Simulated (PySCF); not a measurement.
# C₃H₆O: core binding energies at several levels of theory, part 3 of 4

PySCF 2.14.0. Atoms count from 0. Earlier steps stand in the parts before.

**10. Core-electron binding energies: CAM-B3LYP, X2C**

The job: settings as JSON, then the geometry in Å.

```
{"job": {"kind": "xps", "xc": "CAM-B3LYP"}, "charge": 0, "multiplicity": 1}
C      1.475442     0.269917     0.469826
C      0.358080     0.492369    -0.223047
C     -0.719634    -0.521146    -0.453952
O     -1.985316    -0.057700    -0.060760
H      2.233156     1.046063     0.606529
H      1.678926    -0.707379     0.921535
H      0.169313     1.481634    -0.659051
H     -0.798252    -0.736226    -1.533333
H     -0.446252    -1.475689     0.040272
H     -1.926467     0.186178     0.869263
```

Method: delta-SCF UKS CAM-B3LYP, pcX-2 on the ionised atom, pcseg-1 elsewhere, spin-free X2C.

The program printed:

```text
ground state, core basis on atom 0 (C), 117 functions
  cycle   1  E = -193.03666309  |g| = 5.72e-01
  cycle   2  E = -193.02288569  |g| = 6.63e-01
  cycle   3  E = -193.10044429  |g| = 4.95e-02
  cycle   4  E = -193.10090963  |g| = 1.88e-02
  cycle   5  E = -193.10099746  |g| = 3.87e-03
  cycle   6  E = -193.10100192  |g| = 7.78e-04
  cycle   7  E = -193.10100168  |g| = 3.90e-04
  E(ground) = -193.10091307 Eh
hole in C 1s of atom 0
  cycle   1  E = -181.85727635  |g| = 1.51e+00
  cycle   2  E = -181.65599648  |g| = 1.49e+00
  cycle   3  E = -182.39266428  |g| = 2.54e-01
  cycle   4  E = -182.41618880  |g| = 9.65e-02
  cycle   5  E = -182.42005632  |g| = 1.81e-02
  cycle   6  E = -182.42023694  |g| = 9.25e-03
  cycle   7  E = -182.42030953  |g| = 3.95e-03
  cycle   8  E = -182.42035719  |g| = 1.90e-03
  cycle   9  E = -182.42037075  |g| = 1.06e-03
  cycle  10  E = -182.42037413  |g| = 4.14e-04
  E(ion) = -182.42027946 Eh   <S^2> = 0.7720   hole on atom = 1.000   binding energy = 290.635 eV
ground state, core basis on atom 1 (C), 117 functions
  cycle   1  E = -193.10163334  |g| = 4.55e-02
  cycle   2  E = -193.10163823  |g| = 1.49e-02
  cycle   3  E = -193.10164743  |g| = 1.36e-02
  cycle   4  E = -193.10168836  |g| = 8.98e-04
  cycle   5  E = -193.10168821  |g| = 1.35e-04
  E(ground) = -193.10171230 Eh
hole in C 1s of atom 1
  cycle   1  E = -181.85428696  |g| = 1.51e+00
  cycle   2  E = -181.59002111  |g| = 1.55e+00
  cycle   3  E = -182.37861752  |g| = 2.92e-01
  cycle   4  E = -182.40928070  |g| = 1.08e-01
  cycle   5  E = -182.41434860  |g| = 1.92e-02
  cycle   6  E = -182.41456085  |g| = 8.97e-03
  cycle   7  E = -182.41464861  |g| = 4.73e-03
  cycle   8  E = -182.41472551  |g| = 3.00e-03
  cycle   9  E = -182.41476301  |g| = 1.63e-03
  cycle  10  E = -182.41477551  |g| = 5.90e-04
  cycle  11  E = -182.41477587  |g| = 1.13e-04
  E(ion) = -182.41479873 Eh   <S^2> = 0.7801   hole on atom = 1.000   binding energy = 290.806 eV
ground state, core basis on atom 2 (C), 117 functions
  cycle   1  E = -193.10230551  |g| = 4.69e-02
  cycle   2  E = -193.10234555  |g| = 1.57e-02
  cycle   3  E = -193.10236869  |g| = 1.15e-02
  cycle   4  E = -193.10239402  |g| = 1.60e-03
  cycle   5  E = -193.10239435  |g| = 2.00e-04
  E(ground) = -193.10244354 Eh
hole in C 1s of atom 2
  cycle   1  E = -181.81373868  |g| = 1.51e+00
  cycle   2  E = -181.61229097  |g| = 1.50e+00
  cycle   3  E = -182.33076000  |g| = 2.66e-01
  cycle   4  E = -182.35280451  |g| = 1.16e-01
  cycle   5  E = -182.35785168  |g| = 1.65e-02
  cycle   6  E = -182.35798419  |g| = 5.18e-03
  cycle   7  E = -182.35800665  |g| = 2.13e-03
  cycle   8  E = -182.35801548  |g| = 7.06e-04
  cycle   9  E = -182.35801672  |g| = 3.30e-04
  E(ion) = -182.35811926 Eh   <S^2> = 0.7617   hole on atom = 1.000   binding energy = 292.368 eV
ground state, core basis on atom 3 (O), 117 functions
  cycle   1  E = -193.13003242  |g| = 7.14e-02
  cycle   2  E = -193.13004777  |g| = 2.29e-02
  cycle   3  E = -193.13005472  |g| = 2.20e-02
  cycle   4  E = -193.13013131  |g| = 8.74e-04
  cycle   5  E = -193.13013132  |g| = 2.43e-04
  E(ground) = -193.12992578 Eh
hole in O 1s of atom 3
  cycle   1  E = -172.53869521  |g| = 2.23e+00
  cycle   2  E = -172.48807633  |g| = 1.91e+00
  cycle   3  E = -173.31729648  |g| = 2.49e-01
  cycle   4  E = -173.33321435  |g| = 5.79e-02
  cycle   5  E = -173.33482464  |g| = 1.80e-02
  cycle   6  E = -173.33497716  |g| = 6.05e-03
  cycle   7  E = -173.33499692  |g| = 1.59e-03
  cycle   8  E = -173.33499904  |g| = 5.42e-04
  cycle   9  E = -173.33499944  |g| = 2.39e-04
  E(ion) = -173.33480667 Eh   <S^2> = 0.7574   hole on atom = 1.000   binding energy = 538.653 eV
```

Run time: 31 s. Hardware: 1 thread of Arm Neoverse N1, shared host; peak memory 0.53 GiB.

The holes in one table. −ε is the ground-state orbital energy:

| hole | stands for | environment | ΔSCF (eV) | −ε (eV) | ⟨S²⟩ | measured (eV) |
| --- | --- | --- | --- | --- | --- | --- |
| C1s on C0 | C0 | terminal =CH2 carbon | 290.63 | 279.1 | 0.772 | – |
| C1s on C1 | C1 | alkene CH | 290.81 | 279.2 | 0.780 | – |
| C1s on C2 | C2 | allylic sp3 CH2 bonded to O | 292.37 | 280.3 | 0.762 | 292.39 |
| O1s on O3 | O3 | alcohol oxygen | 538.65 | 522.8 | 0.757 | 538.75 |

Measured: gas; Abu-samha, Wang, Carroll, Saethre, Boerve, Phys. Chem. Chem. Phys. 2026 (oxygen 1s photoelectron spectroscopy of gaseous alcohols).

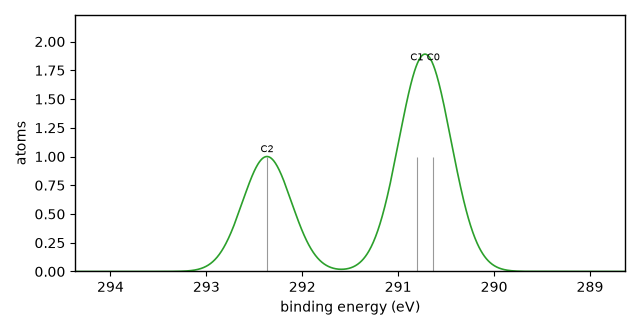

The C1s photoelectron lines, weighted by the number of atoms. Lines are broadened to a width of 0.60 eV (Gaussian).

**11. X-ray photoelectron lines: SCAN, X2C**

Settings changed since step 10:

```diff
@@ -1,2 +1,2 @@
-{"job": {"kind": "xps", "xc": "CAM-B3LYP"}, "charge": 0, "multiplicity": 1}
+{"job": {"kind": "xps", "basis": "pcX-1"}, "charge": 0, "multiplicity": 1}
 C      1.475442     0.269917     0.469826
```

Method: delta-SCF UKS SCAN, pcX-1 on the ionised atom, pcseg-1 elsewhere, spin-free X2C.

The program printed:

```text
ground state, core basis on atom 0 (C), 96 functions
  cycle   1  E = -192.99891532  |g| = 6.14e-01
  cycle   2  E = -192.90255406  |g| = 9.38e-01
  cycle   3  E = -193.07510653  |g| = 1.18e-01
  cycle   4  E = -193.07808125  |g| = 3.30e-02
  cycle   5  E = -193.07831271  |g| = 1.26e-02
  cycle   6  E = -193.07834352  |g| = 6.34e-03
  cycle   7  E = -193.07835367  |g| = 5.73e-04
  cycle   8  E = -193.07835394  |g| = 1.64e-04
  E(ground) = -193.08645944 Eh
hole in C 1s of atom 0
  cycle   1  E = -181.83280722  |g| = 1.50e+00
  cycle   2  E = -180.00741596  |g| = 2.19e+00
  cycle   3  E = -182.02896382  |g| = 9.34e-01
  cycle   4  E = -182.35756036  |g| = 3.05e-01
  cycle   5  E = -182.38712375  |g| = 1.69e-01
  cycle   6  E = -182.39963981  |g| = 4.28e-02
  cycle   7  E = -182.40063230  |g| = 9.56e-03
  cycle   8  E = -182.40068199  |g| = 5.28e-03
  cycle   9  E = -182.40070263  |g| = 2.25e-03
  cycle  10  E = -182.40071065  |g| = 8.63e-04
  cycle  11  E = -182.40071305  |g| = 3.84e-04
  E(ion) = -182.40833807 Eh   <S^2> = 0.7856   hole on atom = 1.000   binding energy = 290.566 eV
ground state, core basis on atom 1 (C), 96 functions
  cycle   1  E = -193.07791568  |g| = 5.94e-02
  cycle   2  E = -193.07473405  |g| = 1.23e-01
  cycle   3  E = -193.07876251  |g| = 6.53e-03
  cycle   4  E = -193.07877196  |g| = 3.56e-03
  cycle   5  E = -193.07877410  |g| = 5.89e-04
  cycle   6  E = -193.07877490  |g| = 2.05e-04
  E(ground) = -193.08715844 Eh
hole in C 1s of atom 1
  cycle   1  E = -181.82849495  |g| = 1.51e+00
  cycle   2  E = -181.00569793  |g| = 1.91e+00
  cycle   3  E = -182.27492184  |g| = 5.19e-01
  cycle   4  E = -182.35659631  |g| = 2.78e-01
  cycle   5  E = -182.39271523  |g| = 5.31e-02
  cycle   6  E = -182.39398183  |g| = 1.37e-02
  cycle   7  E = -182.39411779  |g| = 6.53e-03
  cycle   8  E = -182.39419145  |g| = 4.49e-03
  cycle   9  E = -182.39421789  |g| = 3.19e-03
  cycle  10  E = -182.39423758  |g| = 1.94e-03
  cycle  11  E = -182.39424762  |g| = 5.76e-04
  cycle  12  E = -182.39424955  |g| = 2.29e-04
  E(ion) = -182.40180413 Eh   <S^2> = 0.8078   hole on atom = 1.000   binding energy = 290.763 eV
ground state, core basis on atom 2 (C), 96 functions
  cycle   1  E = -193.07711361  |g| = 4.51e-02
  cycle   2  E = -193.07639957  |g| = 6.77e-02
  cycle   3  E = -193.07751501  |g| = 1.30e-02
  cycle   4  E = -193.07755614  |g| = 5.22e-03
  cycle   5  E = -193.07756392  |g| = 4.14e-04
  E(ground) = -193.08503317 Eh
hole in C 1s of atom 2
  cycle   1  E = -181.78571801  |g| = 1.50e+00
  cycle   2  E = -180.92999461  |g| = 1.94e+00
  cycle   3  E = -182.24311002  |g| = 4.50e-01
  cycle   4  E = -182.28311333  |g| = 3.04e-01
  cycle   5  E = -182.33084302  |g| = 7.53e-02
  cycle   6  E = -182.33349859  |g| = 3.16e-02
  cycle   7  E = -182.33393065  |g| = 8.53e-03
  cycle   8  E = -182.33396568  |g| = 5.00e-03
  cycle   9  E = -182.33398824  |g| = 1.74e-03
  cycle  10  E = -182.33399429  |g| = 1.05e-03
  cycle  11  E = -182.33399957  |g| = 6.28e-04
  cycle  12  E = -182.33400122  |g| = 4.32e-04
  E(ion) = -182.34085530 Eh   <S^2> = 0.7732   hole on atom = 1.000   binding energy = 292.364 eV
ground state, core basis on atom 3 (O), 96 functions
  cycle   1  E = -193.07742179  |g| = 3.87e-02
  cycle   2  E = -193.07721911  |g| = 4.32e-02
  cycle   3  E = -193.07767411  |g| = 9.31e-03
  cycle   4  E = -193.07768245  |g| = 7.71e-03
  cycle   5  E = -193.07769747  |g| = 5.65e-04
  cycle   6  E = -193.07769686  |g| = 2.07e-04
  E(ground) = -193.08332871 Eh
hole in O 1s of atom 3
  cycle   1  E = -172.48917746  |g| = 2.21e+00
  cycle   2  E = -171.71985187  |g| = 2.27e+00
  cycle   3  E = -173.11201810  |g| = 6.03e-01
  cycle   4  E = -173.19554483  |g| = 3.67e-01
  cycle   5  E = -173.26533321  |g| = 1.41e-01
  cycle   6  E = -173.27592301  |g| = 4.60e-02
  cycle   7  E = -173.27693960  |g| = 7.26e-03
  cycle   8  E = -173.27696166  |g| = 4.22e-03
  cycle   9  E = -173.27697081  |g| = 1.22e-03
  cycle  10  E = -173.27697246  |g| = 4.44e-04
  E(ion) = -173.28450848 Eh   <S^2> = 0.7623   hole on atom = 1.000   binding energy = 538.753 eV
```

It took 21 s on 1 thread of Arm Neoverse N1, shared host; peak memory 0.34 GiB.

The holes in one table. −ε is the ground-state orbital energy:

| hole | stands for | environment | ΔSCF (eV) | −ε (eV) | ⟨S²⟩ | measured (eV) |
| --- | --- | --- | --- | --- | --- | --- |
| C1s on C0 | C0 | terminal =CH2 carbon | 290.57 | 273.6 | 0.786 | – |
| C1s on C1 | C1 | alkene CH | 290.76 | 273.8 | 0.808 | – |
| C1s on C2 | C2 | allylic sp3 CH2 bonded to O | 292.36 | 274.9 | 0.773 | 292.39 |
| O1s on O3 | O3 | alcohol oxygen | 538.75 | 516.2 | 0.762 | 538.75 |

Measured: gas; Abu-samha, Wang, Carroll, Saethre, Boerve, Phys. Chem. Chem. Phys. 2026 (oxygen 1s photoelectron spectroscopy of gaseous alcohols).

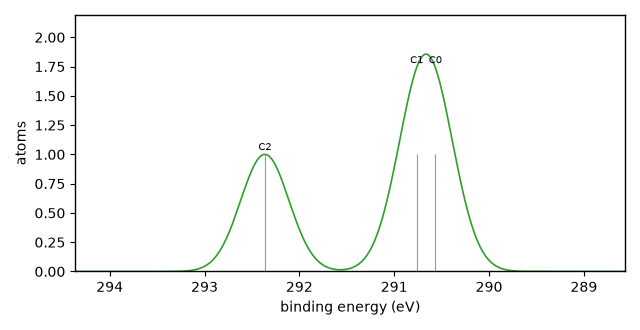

The C1s photoelectron lines, weighted by the number of atoms. Lines are broadened to a width of 0.60 eV (Gaussian).

**12. X-ray photoelectron lines: SCAN, X2C**

Settings changed since step 11:

```diff
@@ -1,2 +1,2 @@
-{"job": {"kind": "xps", "basis": "pcX-1"}, "charge": 0, "multiplicity": 1}
+{"job": {"kind": "xps", "basis": "cc-pCVTZ"}, "charge": 0, "multiplicity": 1}
 C      1.475442     0.269917     0.469826
```

With the program's defaults for keys left out, this is: delta-SCF UKS SCAN, cc-pCVTZ on the ionised atom, pcseg-1 elsewhere, spin-free X2C.

The program printed:

```text
ground state, core basis on atom 0 (C), 115 functions
  cycle   1  E = -193.01616015  |g| = 6.22e-01
  cycle   2  E = -192.91827401  |g| = 9.45e-01
  cycle   3  E = -193.09487764  |g| = 1.17e-01
  cycle   4  E = -193.09771440  |g| = 3.64e-02
  cycle   5  E = -193.09800596  |g| = 1.23e-02
  cycle   6  E = -193.09803415  |g| = 6.71e-03
  cycle   7  E = -193.09804654  |g| = 6.44e-04
  cycle   8  E = -193.09804689  |g| = 2.32e-04
  E(ground) = -193.10623616 Eh
hole in C 1s of atom 0
  cycle   1  E = -181.85009673  |g| = 1.50e+00
  cycle   2  E = -179.95409443  |g| = 2.21e+00
  cycle   3  E = -182.04237754  |g| = 9.40e-01
  cycle   4  E = -182.37634804  |g| = 3.05e-01
  cycle   5  E = -182.40580564  |g| = 1.73e-01
  cycle   6  E = -182.41883915  |g| = 4.32e-02
  cycle   7  E = -182.41984333  |g| = 1.04e-02
  cycle   8  E = -182.41990485  |g| = 6.07e-03
  cycle   9  E = -182.41993143  |g| = 2.59e-03
  cycle  10  E = -182.41994237  |g| = 1.05e-03
  cycle  11  E = -182.41994550  |g| = 4.13e-04
  E(ion) = -182.42743701 Eh   <S^2> = 0.7886   hole on atom = 1.000   binding energy = 290.585 eV
ground state, core basis on atom 1 (C), 115 functions
  cycle   1  E = -193.09885740  |g| = 3.10e-02
  cycle   2  E = -193.09811020  |g| = 6.10e-02
  cycle   3  E = -193.09909799  |g| = 5.95e-03
  cycle   4  E = -193.09910543  |g| = 2.52e-03
  cycle   5  E = -193.09910690  |g| = 6.38e-04
  cycle   6  E = -193.09910665  |g| = 3.14e-04
  E(ground) = -193.10755272 Eh
hole in C 1s of atom 1
  cycle   1  E = -181.84622193  |g| = 1.51e+00
  cycle   2  E = -180.98668923  |g| = 1.94e+00
  cycle   3  E = -182.29982931  |g| = 5.12e-01
  cycle   4  E = -182.37631101  |g| = 2.88e-01
  cycle   5  E = -182.41214192  |g| = 5.87e-02
  cycle   6  E = -182.41349876  |g| = 1.88e-02
  cycle   7  E = -182.41369480  |g| = 1.09e-02
  cycle   8  E = -182.41380299  |g| = 6.44e-03
  cycle   9  E = -182.41385930  |g| = 3.20e-03
  cycle  10  E = -182.41389037  |g| = 2.06e-03
  cycle  11  E = -182.41390366  |g| = 7.41e-04
  cycle  12  E = -182.41390502  |g| = 3.13e-04
  E(ion) = -182.42117241 Eh   <S^2> = 0.8133   hole on atom = 1.000   binding energy = 290.791 eV
ground state, core basis on atom 2 (C), 115 functions
  cycle   1  E = -193.10021979  |g| = 2.39e-02
  cycle   2  E = -193.09994192  |g| = 3.89e-02
  cycle   3  E = -193.10033698  |g| = 7.45e-03
  cycle   4  E = -193.10035020  |g| = 2.47e-03
  cycle   5  E = -193.10035078  |g| = 5.58e-04
  cycle   6  E = -193.10035209  |g| = 1.20e-04
  E(ground) = -193.10779551 Eh
hole in C 1s of atom 2
  cycle   1  E = -181.80623705  |g| = 1.50e+00
  cycle   2  E = -180.90416490  |g| = 1.98e+00
  cycle   3  E = -182.26426957  |g| = 4.51e-01
  cycle   4  E = -182.30257513  |g| = 3.12e-01
  cycle   5  E = -182.35272379  |g| = 7.71e-02
  cycle   6  E = -182.35548095  |g| = 3.10e-02
  cycle   7  E = -182.35589530  |g| = 9.57e-03
  cycle   8  E = -182.35593749  |g| = 5.70e-03
  cycle   9  E = -182.35596566  |g| = 2.03e-03
  cycle  10  E = -182.35597478  |g| = 1.21e-03
  cycle  11  E = -182.35598069  |g| = 7.50e-04
  cycle  12  E = -182.35598369  |g| = 5.18e-04
  cycle  13  E = -182.35598741  |g| = 1.94e-04
  E(ion) = -182.36266501 Eh   <S^2> = 0.7753   hole on atom = 1.000   binding energy = 292.390 eV
ground state, core basis on atom 3 (O), 115 functions
  cycle   1  E = -193.12242916  |g| = 2.94e-02
  cycle   2  E = -193.12222070  |g| = 4.38e-02
  cycle   3  E = -193.12255907  |g| = 5.79e-03
  cycle   4  E = -193.12256367  |g| = 2.38e-03
  cycle   5  E = -193.12256379  |g| = 7.74e-04
  cycle   6  E = -193.12256375  |g| = 3.14e-04
  E(ground) = -193.12836082 Eh
hole in O 1s of atom 3
  cycle   1  E = -172.52397686  |g| = 2.21e+00
  cycle   2  E = -171.72577167  |g| = 2.30e+00
  cycle   3  E = -173.15436473  |g| = 6.01e-01
  cycle   4  E = -173.23405439  |g| = 3.76e-01
  cycle   5  E = -173.30786074  |g| = 1.43e-01
  cycle   6  E = -173.31867978  |g| = 4.72e-02
  cycle   7  E = -173.31974133  |g| = 7.72e-03
  cycle   8  E = -173.31976442  |g| = 4.51e-03
  cycle   9  E = -173.31977640  |g| = 1.32e-03
  cycle  10  E = -173.31977697  |g| = 4.77e-04
  E(ion) = -173.32711722 Eh   <S^2> = 0.7629   hole on atom = 1.000   binding energy = 538.819 eV
```

It took 26 s on 1 thread of Arm Neoverse N1, shared host; peak memory 0.37 GiB.

Binding energies by hole, beside the orbital energy of the ground state; the difference holds orbital relaxation and, for a density functional, its self-interaction error:

| hole | stands for | environment | ΔSCF (eV) | −ε (eV) | ⟨S²⟩ | measured (eV) |
| --- | --- | --- | --- | --- | --- | --- |
| C1s on C0 | C0 | terminal =CH2 carbon | 290.58 | 273.7 | 0.789 | – |
| C1s on C1 | C1 | alkene CH | 290.79 | 273.8 | 0.813 | – |
| C1s on C2 | C2 | allylic sp3 CH2 bonded to O | 292.39 | 275.0 | 0.775 | 292.39 |
| O1s on O3 | O3 | alcohol oxygen | 538.82 | 516.5 | 0.763 | 538.75 |

Measured: gas; Abu-samha, Wang, Carroll, Saethre, Boerve, Phys. Chem. Chem. Phys. 2026 (oxygen 1s photoelectron spectroscopy of gaseous alcohols).

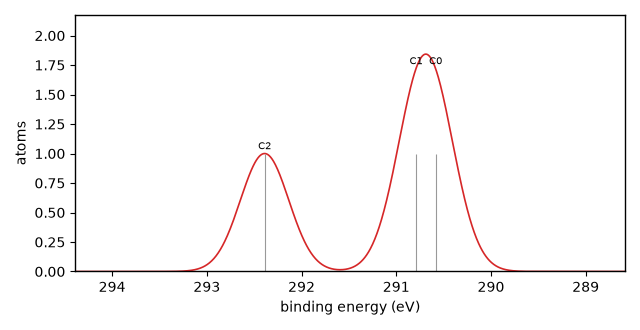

The C1s photoelectron lines, weighted by the number of atoms. Lines are broadened to a width of 0.60 eV (Gaussian).

**13. Core-electron binding energies: SCAN, X2C**

Settings changed since step 12:

```diff
@@ -1,2 +1,2 @@
-{"job": {"kind": "xps", "basis": "cc-pCVTZ"}, "charge": 0, "multiplicity": 1}
+{"job": {"kind": "xps", "basis": "def2-TZVP"}, "charge": 0, "multiplicity": 1}
 C      1.475442     0.269917     0.469826
```

Level: delta-SCF UKS SCAN, def2-TZVP on the ionised atom, pcseg-1 elsewhere, spin-free X2C.

The program printed:

```text
ground state, core basis on atom 0 (C), 103 functions
  cycle   1  E = -193.01532872  |g| = 6.20e-01
  cycle   2  E = -192.91666153  |g| = 9.46e-01
  cycle   3  E = -193.09451676  |g| = 1.15e-01
  cycle   4  E = -193.09729437  |g| = 3.44e-02
  cycle   5  E = -193.09755508  |g| = 1.20e-02
  cycle   6  E = -193.09758267  |g| = 6.56e-03
  cycle   7  E = -193.09759437  |g| = 6.63e-04
  cycle   8  E = -193.09759536  |g| = 2.48e-04
  E(ground) = -193.10617625 Eh
hole in C 1s of atom 0
  cycle   1  E = -181.85089080  |g| = 1.46e+00
  cycle   2  E = -180.00508084  |g| = 2.07e+00
  cycle   3  E = -182.00112836  |g| = 9.69e-01
  cycle   4  E = -182.35485476  |g| = 3.13e-01
  cycle   5  E = -182.38933007  |g| = 1.84e-01
  cycle   6  E = -182.40450865  |g| = 4.82e-02
  cycle   7  E = -182.40575856  |g| = 1.17e-02
  cycle   8  E = -182.40583240  |g| = 5.42e-03
  cycle   9  E = -182.40585573  |g| = 2.61e-03
  cycle  10  E = -182.40586869  |g| = 1.12e-03
  cycle  11  E = -182.40587226  |g| = 4.88e-04
  E(ion) = -182.41360334 Eh   <S^2> = 0.7851   hole on atom = 1.000   binding energy = 290.960 eV
ground state, core basis on atom 1 (C), 103 functions
  cycle   1  E = -193.09836377  |g| = 3.23e-02
  cycle   2  E = -193.09744621  |g| = 6.63e-02
  cycle   3  E = -193.09863842  |g| = 5.32e-03
  cycle   4  E = -193.09864648  |g| = 2.09e-03
  cycle   5  E = -193.09864620  |g| = 5.79e-04
  cycle   6  E = -193.09864511  |g| = 2.95e-04
  E(ground) = -193.10753279 Eh
hole in C 1s of atom 1
  cycle   1  E = -181.84719708  |g| = 1.47e+00
  cycle   2  E = -181.04340277  |g| = 1.78e+00
  cycle   3  E = -182.24720670  |g| = 5.78e-01
  cycle   4  E = -182.36722795  |g| = 2.62e-01
  cycle   5  E = -182.39835611  |g| = 5.52e-02
  cycle   6  E = -182.39976874  |g| = 1.49e-02
  cycle   7  E = -182.39993203  |g| = 7.25e-03
  cycle   8  E = -182.40002447  |g| = 6.19e-03
  cycle   9  E = -182.40006828  |g| = 3.37e-03
  cycle  10  E = -182.40009515  |g| = 2.49e-03
  cycle  11  E = -182.40011294  |g| = 8.15e-04
  cycle  12  E = -182.40011677  |g| = 3.80e-04
  E(ion) = -182.40773802 Eh   <S^2> = 0.8094   hole on atom = 1.000   binding energy = 291.156 eV
ground state, core basis on atom 2 (C), 103 functions
  cycle   1  E = -193.09970115  |g| = 2.63e-02
  cycle   2  E = -193.09936738  |g| = 4.36e-02
  cycle   3  E = -193.09985061  |g| = 7.54e-03
  cycle   4  E = -193.09986608  |g| = 3.17e-03
  cycle   5  E = -193.09986724  |g| = 6.93e-04
  cycle   6  E = -193.09986795  |g| = 3.47e-04
  E(ground) = -193.10770525 Eh
hole in C 1s of atom 2
  cycle   1  E = -181.80767942  |g| = 1.47e+00
  cycle   2  E = -180.96715733  |g| = 1.83e+00
  cycle   3  E = -182.23027023  |g| = 4.92e-01
  cycle   4  E = -182.29127285  |g| = 3.08e-01
  cycle   5  E = -182.34049720  |g| = 6.92e-02
  cycle   6  E = -182.34279006  |g| = 3.07e-02
  cycle   7  E = -182.34320036  |g| = 9.52e-03
  cycle   8  E = -182.34324446  |g| = 5.19e-03
  cycle   9  E = -182.34326975  |g| = 1.98e-03
  cycle  10  E = -182.34327960  |g| = 1.19e-03
  cycle  11  E = -182.34328581  |g| = 7.24e-04
  cycle  12  E = -182.34328916  |g| = 4.96e-04
  E(ion) = -182.35017843 Eh   <S^2> = 0.7728   hole on atom = 1.000   binding energy = 292.727 eV
ground state, core basis on atom 3 (O), 103 functions
  cycle   1  E = -193.12370641  |g| = 3.22e-02
  cycle   2  E = -193.12343792  |g| = 4.79e-02
  cycle   3  E = -193.12385202  |g| = 6.96e-03
  cycle   4  E = -193.12385852  |g| = 2.87e-03
  cycle   5  E = -193.12386068  |g| = 8.90e-04
  cycle   6  E = -193.12386062  |g| = 2.58e-04
  E(ground) = -193.13020840 Eh
hole in O 1s of atom 3
  cycle   1  E = -172.52245450  |g| = 2.13e+00
  cycle   2  E = -171.76528228  |g| = 2.08e+00
  cycle   3  E = -173.09855088  |g| = 6.60e-01
  cycle   4  E = -173.22658112  |g| = 3.52e-01
  cycle   5  E = -173.28606348  |g| = 1.56e-01
  cycle   6  E = -173.29927549  |g| = 4.69e-02
  cycle   7  E = -173.30032022  |g| = 7.14e-03
  cycle   8  E = -173.30034309  |g| = 4.28e-03
  cycle   9  E = -173.30035369  |g| = 1.31e-03
  cycle  10  E = -173.30035509  |g| = 4.63e-04
  E(ion) = -173.30796491 Eh   <S^2> = 0.7621   hole on atom = 1.000   binding energy = 539.391 eV
```

Wall time 25 s (1 thread of Arm Neoverse N1, shared host); peak memory 0.37 GiB.

The holes in one table. −ε is the ground-state orbital energy:

| hole | stands for | environment | ΔSCF (eV) | −ε (eV) | ⟨S²⟩ | measured (eV) |
| --- | --- | --- | --- | --- | --- | --- |
| C1s on C0 | C0 | terminal =CH2 carbon | 290.96 | 273.7 | 0.785 | – |
| C1s on C1 | C1 | alkene CH | 291.16 | 273.8 | 0.809 | – |
| C1s on C2 | C2 | allylic sp3 CH2 bonded to O | 292.73 | 274.9 | 0.773 | 292.39 |
| O1s on O3 | O3 | alcohol oxygen | 539.39 | 516.6 | 0.762 | 538.75 |

Measured: gas; Abu-samha, Wang, Carroll, Saethre, Boerve, Phys. Chem. Chem. Phys. 2026 (oxygen 1s photoelectron spectroscopy of gaseous alcohols).

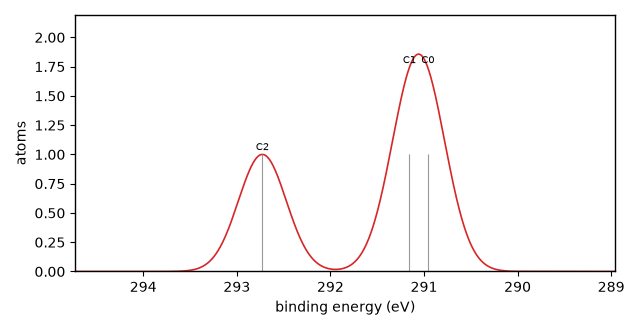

The C1s photoelectron lines, weighted by the number of atoms. Lines are broadened to a width of 0.60 eV (Gaussian).

(Part 3 of 4 ends here.)
